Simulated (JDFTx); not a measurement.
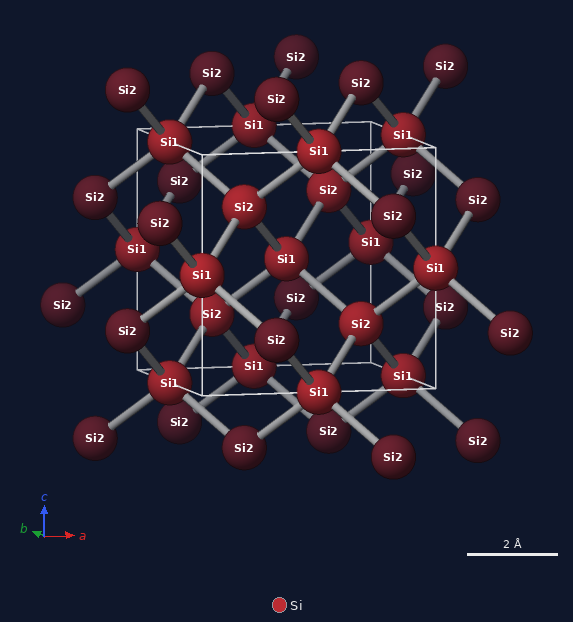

The structure as given in the input (ball-and-stick view of the cell 4 times as large as that of the calculation, set on its symmetry axes, seen slightly off an axis; neighbours outside the cell are drawn fainter; atoms are numbered from 1 in the order of the input).

Band-structure run of Si

System: Si (2 atoms in the cell).
Method: Kohn-Sham DFT of a periodic cell, LDA, PseudoDojo-SR-LDA-0.4.1-standard, no spin polarisation (JDFTx 1.7.0 (patched build)).

The structure derives from a Materials Project entry.

Input:
```
include Si.lattice
coords-type Lattice
include Si.ionpos

ion-species pseudo/Si.upf
elec-cutoff 16 128
elec-ex-corr lda-PW
elec-smearing Fermi 0.0018374661
elec-n-bands 9
electronic-minimize nIterations 30 energyDiffThreshold 1e-06
davidson-band-ratio 1.3
forces-output-coords Cartesian
include path.kpoints
symmetries none
fix-electron-density run.$VAR

dump-name bands.$VAR
dump End Ecomponents EigStats BandEigs Kpoints Forces
```

File Si.lattice:
```
lattice \
    0.0000000000     5.1435532945     5.1435532945 \
    5.1435532945     0.0000000000     5.1435532945 \
    5.1435532945     5.1435532945     0.0000000000
```

File Si.ionpos:
```
ion Si     0.5000000000     0.5000000000     0.5000000000 1
ion Si     0.7500000000     0.7500000000     0.7500000000 1
```

File path.kpoints:
```
kpoint +0.0000000000 +0.0000000000 +0.0000000000 0.020000000000
kpoint +0.0714285714 +0.0000000000 +0.0714285714 0.020000000000
kpoint +0.1428571429 +0.0000000000 +0.1428571429 0.020000000000
kpoint +0.2142857143 +0.0000000000 +0.2142857143 0.020000000000
kpoint +0.2857142857 +0.0000000000 +0.2857142857 0.020000000000
kpoint +0.3571428571 +0.0000000000 +0.3571428571 0.020000000000
kpoint +0.4285714286 +0.0000000000 +0.4285714286 0.020000000000
kpoint +0.5000000000 +0.0000000000 +0.5000000000 0.020000000000
kpoint +0.5000000000 +0.0833333333 +0.5833333333 0.020000000000
kpoint +0.5000000000 +0.1666666667 +0.6666666667 0.020000000000
kpoint +0.5000000000 +0.2500000000 +0.7500000000 0.020000000000
kpoint +0.4375000000 +0.3125000000 +0.7500000000 0.020000000000
kpoint +0.3750000000 +0.3750000000 +0.7500000000 0.020000000000
kpoint +0.3281250000 +0.3281250000 +0.6562500000 0.020000000000
kpoint +0.2812500000 +0.2812500000 +0.5625000000 0.020000000000
kpoint +0.2343750000 +0.2343750000 +0.4687500000 0.020000000000
kpoint +0.1875000000 +0.1875000000 +0.3750000000 0.020000000000
kpoint +0.1406250000 +0.1406250000 +0.2812500000 0.020000000000
kpoint +0.0937500000 +0.0937500000 +0.1875000000 0.020000000000
kpoint +0.0468750000 +0.0468750000 +0.0937500000 0.020000000000
kpoint +0.0000000000 +0.0000000000 +0.0000000000 0.020000000000
kpoint +0.0833333333 +0.0833333333 +0.0833333333 0.020000000000
kpoint +0.1666666667 +0.1666666667 +0.1666666667 0.020000000000
kpoint +0.2500000000 +0.2500000000 +0.2500000000 0.020000000000
kpoint +0.3333333333 +0.3333333333 +0.3333333333 0.020000000000
kpoint +0.4166666667 +0.4166666667 +0.4166666667 0.020000000000
kpoint +0.5000000000 +0.5000000000 +0.5000000000 0.020000000000
kpoint +0.5250000000 +0.4500000000 +0.5250000000 0.020000000000
kpoint +0.5500000000 +0.4000000000 +0.5500000000 0.020000000000
kpoint +0.5750000000 +0.3500000000 +0.5750000000 0.020000000000
kpoint +0.6000000000 +0.3000000000 +0.6000000000 0.020000000000
kpoint +0.6250000000 +0.2500000000 +0.6250000000 0.020000000000
kpoint +0.5625000000 +0.2500000000 +0.6875000000 0.020000000000
kpoint +0.5000000000 +0.2500000000 +0.7500000000 0.020000000000
kpoint +0.5000000000 +0.2916666667 +0.7083333333 0.020000000000
kpoint +0.5000000000 +0.3333333333 +0.6666666667 0.020000000000
kpoint +0.5000000000 +0.3750000000 +0.6250000000 0.020000000000
kpoint +0.5000000000 +0.4166666667 +0.5833333333 0.020000000000
kpoint +0.5000000000 +0.4583333333 +0.5416666667 0.020000000000
kpoint +0.5000000000 +0.5000000000 +0.5000000000 0.020000000000
kpoint +0.4791666667 +0.4791666667 +0.5416666667 0.020000000000
kpoint +0.4583333333 +0.4583333333 +0.5833333333 0.020000000000
kpoint +0.4375000000 +0.4375000000 +0.6250000000 0.020000000000
kpoint +0.4166666667 +0.4166666667 +0.6666666667 0.020000000000
kpoint +0.3958333333 +0.3958333333 +0.7083333333 0.020000000000
kpoint +0.3750000000 +0.3750000000 +0.7500000000 0.020000000000
kpoint +0.6250000000 +0.2500000000 +0.6250000000 0.020000000000
kpoint +0.5833333333 +0.1666666667 +0.5833333333 0.020000000000
kpoint +0.5416666667 +0.0833333333 +0.5416666667 0.020000000000
kpoint +0.5000000000 +0.0000000000 +0.5000000000 0.020000000000
```

Command:
```bash
jdftx -c 1 -i bands.in -o bands.out
```

The program's output:
```
*************** JDFTx 1.7.0 (patched build) ***************

Input parsed successfully to the following command list (including defaults):
[... the input with its defaults ...]

---------- Initializing the Grid ----------
R =
[            0      5.14355      5.14355  ]
[      5.14355            0      5.14355  ]
[      5.14355      5.14355            0  ]
unit cell volume = 272.157
G =
[  -0.610783   0.610783   0.610783  ]
[   0.610783  -0.610783   0.610783  ]
[   0.610783   0.610783  -0.610783  ]
Minimum fftbox size, Smin = [  40  40  40  ]
Chosen fftbox size, S = [  40  40  40  ]

---------- Initializing tighter grid for wavefunction operations ----------
R =
[            0      5.14355      5.14355  ]
[      5.14355            0      5.14355  ]
[      5.14355      5.14355            0  ]
unit cell volume = 272.157
G =
[  -0.610783   0.610783   0.610783  ]
[   0.610783  -0.610783   0.610783  ]
[   0.610783   0.610783  -0.610783  ]
Minimum fftbox size, Smin = [  28  28  28  ]
Chosen fftbox size, S = [  28  28  28  ]

---------- Exchange Correlation functional ----------
Initalized Slater LDA exchange.
Initalized Perdew-Wang LDA correlation.

---------- Setting up pseudopotentials ----------
Width of ionic core gaussian charges (only for fluid interactions / plotting) set to 0

Reading pseudopotential file 'pseudo/Si.upf':
  'Si' pseudopotential, 'SLA  PW   NOGX NOGC' functional
  Generated using ONCVPSP code by D. R. Hamann
  4 valence electrons, 2 orbitals, 6 projectors, 1001 radial grid points, with lMax = 2
    3S    l: 0   occupation:  2.0   eigenvalue: -0.399800
    3P    l: 1   occupation:  2.0   eigenvalue: -0.152981
  Core radius for overlap checks: 1.86 bohrs.

Initialized 1 species with 2 total atoms.

Folded 50 k-points by 1x1x1 to 50 k-points.

---------- Setting up k-points, bands, fillings ----------
No reducable k-points.
Computing the number of bands and number of electrons
Calculating initial fillings.
nElectrons:   8.000000   nBands: 9   nStates: 50

----- Setting up reduced wavefunction bases (one per k-point) -----
average nbasis = 833.600 , ideal nbasis = 831.943

---------- Setting up ewald sum ----------
Optimum gaussian width for ewald sums = 2.336113 bohr.
Real space sum over 1331 unit cells with max indices [  5  5  5  ]
Reciprocal space sum over 2197 terms with max indices [  6  6  6  ]

---------- Allocating electronic variables ----------
Reading n from file 'run.n' ... done
Initializing wave functions:  linear combination of atomic orbitals
Note: number of bands (9) exceeds available atomic orbitals (8)

----------- Band structure minimization -------------
Minimization will be done independently for each quantum number.

---- Minimization of quantum number:     0  [ +0.0000000 +0.0000000 +0.0000000 ]  0.040000000 ----
BandDavidson: Iter:   0  Eband: +0.107468782213059
BandDavidson: Iter:   1  Eband: +0.093538316400096  dEband: -1.393047e-02
BandDavidson: Iter:   2  Eband: +0.090512758455497  dEband: -3.025558e-03
BandDavidson: Iter:   3  Eband: +0.088990179487565  dEband: -1.522579e-03
[... 838 lines of inner loops ...]
BandDavidson: Iter:   8  Eband: +0.094678983620469  dEband: -1.964743e-06
BandDavidson: Iter:   9  Eband: +0.094678138783434  dEband: -8.448370e-07
BandDavidson: Converged (dEband<1.000000e-06)
	FillingsUpdate:  mu: +0.229592353  nElectrons: 8.000000
WARNING: these k-points are no uniform mesh, so that mu and the fillings of partly filled bands are only those of these points: take mu from the calculation that made the density or potential.

Dumping 'bands.eigStats' ...
	eMin: -0.218652 at state 20 ( [ +0.000000 +0.000000 +0.000000 ] spin 0 )
	HOMO: +0.219118 at state 20 ( [ +0.000000 +0.000000 +0.000000 ] spin 0 )
	mu  : +0.229592
	LUMO: +0.237271 at state 6 ( [ +0.428571 +0.000000 +0.428571 ] spin 0 )
	eMax: +0.641613 at state 6 ( [ +0.428571 +0.000000 +0.428571 ] spin 0 )
	HOMO-LUMO gap: +0.018153
	Optical gap  : +0.093005 at state 20 ( [ +0.000000 +0.000000 +0.000000 ] spin 0 )
Done!
```

Results in brief:

| quantity | value |
| --- | --- |
| outcome | converged |
| space group (tolerance 0.01 Å) | Fd-3m (227) |
| electrons treated | 8 |
| Fermi energy | 6.211 eV |
| gap on the band path | 0.49 eV |
| hardware | 1 thread of Arm Neoverse N1, 24 GiB of memory available, shared host |
| wall time | 12 s |
| peak memory | 0.09 GiB |
